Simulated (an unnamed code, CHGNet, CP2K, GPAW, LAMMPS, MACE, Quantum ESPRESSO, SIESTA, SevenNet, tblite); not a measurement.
## tblite runs on liquid 67SiO2-18Na2O-15SrO (mol %) at 3000 K (111 atoms)

Wanted: tblite inputs and outputs for liquid 67SiO2-18Na2O-15SrO (mol %) at 3000 K (111 atoms), checked against a plane-wave reference.

Main program and level: tblite 0.8.0; the method is named at each step.

## Step 1: The starting structure

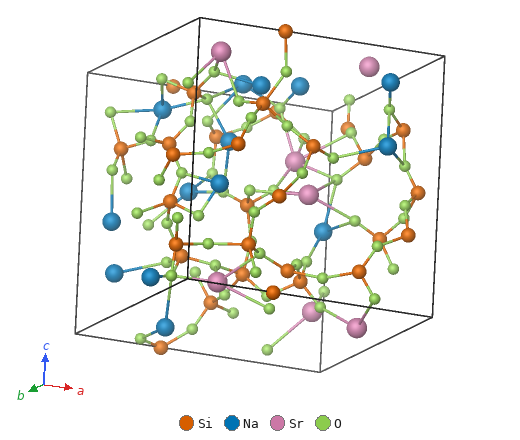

The starting structure, seen from a free direction (silicon orange, sodium blue, strontium pink, oxygen green). Bonds to atoms that aren't drawn are left out. Some periodic images of atoms are drawn too.

The cell holds 111 atoms: 26 Si, 14 Na, 6 Sr and 65 O. Cell: a = 12.399 Å, b = 12.399 Å, c = 12.399 Å, α = 90.0°, β = 90.0°, γ = 90.0°. 111 atoms (26 Si, 14 Na, 6 Sr, 65 O) placed at random at 2.73 g/cm³, melted at 4000 K for 10 ps at fixed volume with the Morse and Coulomb pair potential with partial charges (Pedone, Malavasi, Menziani, Cormack and Segre, J. Phys. Chem. B 110, 11780 (2006)). Snapshot at the end of a hold of 10 ps at 3000 K and zero pressure.

The yardstick, on the same geometry:

- method: Kohn-Sham DFT, PBE, PAW, plane waves (unnamed code); cutoff 420 eV, Γ point, fermi-dirac smearing of 0.05 eV; PAW set soft_2
- r.m.s. force component: 3.415 eV/Å
- longest force: 17 eV/Å
- pressure: 4.402 GPa
- gap (highest filled to lowest empty level): 0.402 eV
- SCF cycles: 13
- time: 45 s on 4 threads of Arm Neoverse V1, shared host
- CPU time: 2.9 min

## Step 2: GFN1-xTB

Method: GFN1-xTB tight binding, diagonalisation.

The input, run.py:

```python
import numpy as np
from ase.io import read
from tblite.ase import TBLite

atoms = read("structure.xyz")
atoms.calc = TBLite(method="GFN1-xTB", electronic_temperature=580, accuracy=1.0, max_iterations=250, mixer_damping=0.4, verbosity=1)
energy = atoms.get_potential_energy()
forces = atoms.get_forces()
print(f"energy {energy:.6f} eV")
print("forces (eV/A)")
for i, (a, f) in enumerate(zip(atoms, forces)):
    print(f"{i:4d} {a.symbol:2s} {f[0]:10.5f} {f[1]:10.5f} {f[2]:10.5f}")
stress = -atoms.get_stress(voigt=False) * 160.21766
print("stress (GPa, compression positive)")
for row in stress:
    print(" ".join(f"{x:10.4f}" for x in row))
print("charges (e)")
print(np.array2string(atoms.get_charges(), precision=4, suppress_small=True, max_line_width=110, threshold=100000))
```

The input, structure.xyz:

```xyz
111
Lattice="12.39939 0.00000 0.00000 0.00000 12.39939 0.00000 0.00000 0.00000 12.39939" Properties=species:S:1:pos:R:3 pbc="T T T"
Si 8.44485 6.22276 2.42098
Si 2.81032 6.59164 10.63793
Si 1.76158 6.32604 5.26453
Si 9.09793 1.08693 1.89934
Si 6.44632 0.98860 7.44794
Si 6.35692 11.52722 2.22668
Si 11.72263 2.77201 9.36092
Si 8.59885 10.16961 11.33081
Si 1.86226 6.98644 8.15235
Si 2.27541 0.09448 6.75705
Si 11.69498 8.97691 10.73415
Si 11.37483 6.17006 8.68007
Si 11.39578 0.91136 3.93792
Si 3.33816 8.33909 3.33271
Si 0.75711 9.90934 8.36612
Si 6.40862 8.19538 2.87765
Si 11.74904 4.90594 4.64531
Si 0.68631 3.02111 2.37647
Si 6.21085 11.47266 10.07587
Si 4.10817 2.51956 2.76370
Si 4.35095 0.03125 12.39170
Si 6.34812 7.92371 6.10447
Si 4.04914 1.50082 9.23271
Si 6.70745 3.81058 2.16506
Si 0.01376 2.31993 6.39288
Si 4.54574 0.27886 4.65200
Na 9.97097 0.49684 7.85737
Na 3.21330 9.48082 0.16975
Na 9.80271 0.14544 10.80049
Na 4.70532 10.91568 7.12171
Na 0.53751 10.08988 4.91685
Na 5.28549 4.58418 10.92473
Na 2.53481 9.42974 10.38945
Na 10.16589 7.78310 5.36881
Na 3.44195 4.61939 6.00354
Na 5.20526 7.70634 8.90822
Na 1.00237 10.55188 2.62805
Na 8.23778 6.83913 11.79207
Na 6.16770 8.62452 11.96343
Na 0.91941 6.24532 1.53021
Sr 4.10817 5.83466 1.67689
Sr 8.19724 5.18642 6.28289
Sr 10.37345 3.92156 0.01748
Sr 2.41615 2.85310 11.73962
Sr 8.89111 8.44659 8.65031
Sr 10.78921 10.01387 2.12960
O 2.71001 5.18716 4.49379
O 9.90612 1.01663 0.71681
O 7.62042 11.25046 10.68369
O 3.06451 0.53937 8.21534
O 1.68991 8.68255 8.64411
O 4.01988 7.78979 10.76317
O 3.06798 11.88978 0.11903
O 11.50614 4.42075 9.24660
O 10.52646 5.05164 5.36088
O 2.58341 6.33001 9.18596
[... 51 atom lines left out ...]
O 5.30694 10.51952 10.47252
O 3.32341 12.18500 5.61668
O 1.39518 1.40225 6.48922
O 5.81395 0.65779 6.01346
```

Launch:

```
$ OMP_NUM_THREADS=1 python run.py > output.txt
```

The program printed:

```text
------------------------------------------------------------
  cycle        total energy    energy error   density error
------------------------------------------------------------
      1     -309.5953569662  -3.1167890E+02   1.0369044E+00
      2      5011.744958019   5.3213403E+03   3.3239201E+00
      3      2773.713556812  -2.2380314E+03   1.9589789E+00
      4      13.78205230371  -2.7599315E+03   7.3596876E-01
      5      93.45284239026   7.9670790E+01   8.6635741E-01
      6     -301.9701405603  -3.9542298E+02   3.6881967E-01
      7     -369.8190588393  -6.7848918E+01   2.6355931E-01
      8     -370.9910250385  -1.1719662E+00   2.2383131E-01
      9     -165.7526736220   2.0523835E+02   5.1502307E-01
     10     -211.9093240738  -4.6156650E+01   4.4196547E-01
     11     -274.0133686301  -6.2104045E+01   3.6028743E-01
     12     -285.5599139719  -1.1546545E+01   3.3846019E-01
     13     -262.5183558760   2.3041558E+01   3.8612728E-01
     14     -300.0059265939  -3.7487571E+01   3.0851015E-01
     15     -325.3680119330  -2.5362085E+01   2.4378018E-01
     16     -354.4719206693  -2.9103909E+01   1.5215935E-01
     17     -365.2880509577  -1.0816130E+01   9.1551881E-02
     18     -365.3943365033  -1.0628555E-01   9.0281541E-02
     19     -369.9703625741  -4.5760261E+00   4.8105954E-02
     20     -370.3838651523  -4.1350258E-01   4.1284209E-02
     21     -371.3889509622  -1.0050858E+00   2.1073983E-02
     22     -371.4812322759  -9.2281314E-02   1.7498252E-02
     23     -371.5824754863  -1.0124321E-01   1.2691819E-02
     24     -371.6374561106  -5.4980624E-02   8.9867580E-03
[...]
35     -371.6642739335  -1.1679697E-05   5.0175679E-04
     36     -371.6642879102  -1.3976705E-05   3.9434105E-04
     37     -371.6642973361  -9.4258622E-06   2.5850559E-04
     38     -371.6643023107  -4.9746635E-06   1.6684964E-04
     39     -371.6643047132  -2.4024987E-06   1.1959692E-04
     40     -371.6643060406  -1.3273900E-06   8.6451988E-05
     41     -371.6643069339  -8.9330075E-07   4.1219289E-05
     42     -371.6643070335  -9.9548686E-08   1.9739214E-05
------------------------------------------------------------
energy -10113.500930 eV
forces (eV/A)
   0 Si   -1.73939    2.04234    1.12670
   1 Si    1.29341    3.40355    8.43453
   2 Si   -1.23725   -0.63568  -10.41664
   3 Si   -8.62101    1.11920    3.31027
   4 Si    1.02085   -2.55634   -1.00120
   5 Si    3.39895   -2.36451    3.64836
   6 Si   -3.05044   -1.15168   -0.80942
   7 Si    2.79321   -2.59427   -1.42735
   8 Si   -5.84822    5.57649   -8.68248
   9 Si    0.97578    2.41524    3.00097
  10 Si   -4.09358   -3.53867   -4.21803
  11 Si   -6.78044   -2.10076    3.18416
  12 Si    0.42669   -3.23770   -0.09173
  13 Si   -0.71056    2.32054    3.28744
  14 Si   -0.57107    1.79941   -1.70444
  15 Si   -0.00999   -0.02783    1.57185
  16 Si    5.88244   -2.26416   -5.73930
  17 Si    1.63668    0.26756    7.75038
  18 Si    6.99203   11.31919   -7.61765
  19 Si   -5.49604    0.48472   -1.77790
  20 Si   11.55080    6.95069   -1.47175
  21 Si   -4.75540    0.90013   -1.40285
  22 Si   -1.03106   -3.29439    0.25822
  23 Si    2.31012    0.98762   -4.16477
[...]
103 O    -1.08200    3.83506    2.17505
 104 O    -0.14291   -1.39389   -0.52600
 105 O    -1.22559    1.58880   -1.22699
 106 O     2.32856    0.01136    4.36848
 107 O   -12.05572  -12.49267    4.67225
 108 O     1.23735   -1.55770   -1.82009
 109 O    -0.37703    0.49617   -0.81423
 110 O    -2.44108   -0.82226   -2.84642
stress (GPa, compression positive)
    0.0359     1.7969     0.0468
    1.7969    -7.4700    -1.0061
    0.0468    -1.0061     0.3641
charges (e)
[ 0.7839  0.7317  0.8273  0.7941  0.7607  0.8672  0.7415  0.7355  0.8746  0.8217  0.8272  0.8018  0.8077
  0.7554  0.8144  0.8253  0.8101  0.7847  0.8037  0.8356  0.8246  0.7256  0.7806  0.8285  0.8333  0.8794
  0.9632  0.9744  1.0087  1.0664  0.9312  0.9035  1.0356  0.9556  1.0755  0.9499  0.9161  0.941   0.9778
  0.9804  1.0525  1.0099  1.0525  1.0113  1.0044  1.0245 -0.7836 -0.6839 -0.5066 -0.5244 -0.5232 -0.9688
 -0.6755 -0.5585 -0.6818 -0.4349 -0.4853 -0.5435 -0.5646 -0.4842 -0.7045 -0.8968 -0.8324 -0.9041 -0.7743
 -0.576  -0.5164 -0.7741 -0.4489 -0.8643 -0.8395 -0.7295 -0.7478 -0.4201 -0.5844 -0.6304 -0.7526 -0.6886
 -0.7719 -0.4957 -0.5964 -0.4215 -0.462  -0.422  -0.9276 -0.5289 -0.7637 -0.4781 -0.5156 -0.4783 -0.8396
 -0.8448 -0.5642 -0.6151 -0.8593 -0.5286 -0.7428 -0.5353 -0.381  -0.4407 -0.5701 -0.4605 -0.7876 -0.704
 -0.7247 -0.5438 -0.4765 -0.6876 -0.4593 -0.4519 -0.5281]
```

Banners, paths, timers and routine set-up lines are dropped from the logs unmarked, and long logs keep their key lines alone; longer cuts are marked.

Numbers from this run, and their distance from the reference:

```
r.m.s. force component                  : 3.549 eV/Å
r.m.s. difference of force components   : 902 meV/Å
longest difference of force vectors     : 6369 meV/Å
force difference over r.m.s. force      : 26.42 %
slope of forces against the reference's : 1.005
correlation of force components         : 0.9672
pressure                                : -2.357 GPa
pressure difference                     : -6.759 GPa
```

Length of the force difference by element (eV/Å):

```
element  atoms  mean  most
     Na     14   2.0   6.4
      O     65  0.98   3.2
     Si     26   1.5   2.8
     Sr      6   1.0   2.1
```

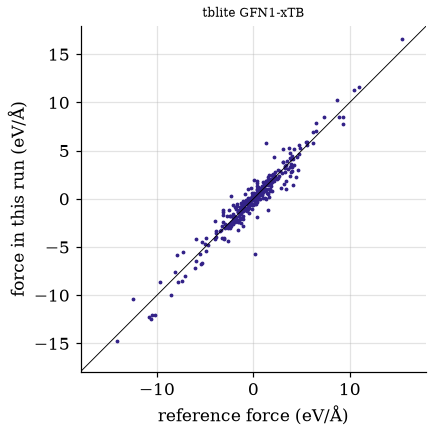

Force components against those of the reference; the line marks equality.

The surroundings of Sr45, one of the 6 Sr atoms, nearest first, numbered as they follow in the input and with coordinates relative to it.

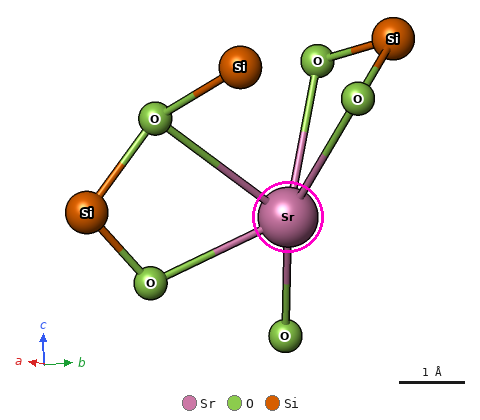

The atoms of the table, within 3.5 Å (arrows a, b, c point along x, y, z); some may hide others; the central atom is ringed.

```
atom      x      y      z  distance (Å)  bonds  Mulliken charge (e)     Fx     Fy  Fz (eV/Å)
Sr45   0.00   0.00   0.00          0.00      5                 1.00   0.82  -0.03       0.63
 O63  -1.32  -0.70  -1.70          2.27      3                -0.83  10.22  -0.86       5.25
 O65   1.37  -1.73  -1.02          2.43      4                -0.77  -1.80  -0.64       0.64
 O64  -0.81   0.19   2.46          2.60      4                -0.90  -1.02  -1.14      -0.63
O105   1.17   1.76   1.64          2.68      4                -0.72  -0.14  -1.39      -0.53
 O76   2.21  -1.20   1.44          2.90      3                -0.63  -0.15   1.78       0.90
 Si8  -0.29   1.72   2.68          3.20      4                 0.74   2.79  -2.59      -1.43
Si12   2.48  -2.28   0.03          3.37      4                 0.80  -6.78  -2.10       3.18
Si11   2.80   0.53   2.08          3.53      4                 0.83  -4.09  -3.54      -4.22
```

Atoms are counted from 1 here, from 0 in the log.

Forces lie 26 % from the reference's.

## Step 3: Outcome

```json
{"force difference from the reference": "tblite GFN1-xTB, 26 %"}
```

What this shows: Tight binding differs by 26 % (tblite GFN1-xTB); it is another model, with fitted parameters of its own, and the xTB methods hold dispersion. Its pressure misses by -6.8 GPa. Periodic xTB results under one method name differ between programs and library versions. The frame stands for 3000 K, but pressures are static and levels are smeared at 580 K, under the temperature of the frame, which matters where levels are partly filled. The network of bonds at the start is that of the classical potential that made the cell, and needn't be the one that DFT or experiment would give. The reference's stress is far from hydrostatic: its diagonal is 6.6, 0.7, 6.0 GPa, compression counted positive. The electronic-structure runs sample only Γ, in a cell whose shortest periodic width is 12 Å.

[Also dropped from logs without a mark: logging warnings of Python, and SIESTA's first energy breakdown and zero terms.]

[Logs are printed without paths, hosts, clocks, repeated set-up lines and the standing remarks that a program may print on its own settings, such as how far it seeks lower states.]

[Hosts, paths, dates, database ids (printed as entryN), source tags and the programs' standing remarks are cut or masked in the printed files.]

[This study's Quantum ESPRESSO runs used version 7.5.]
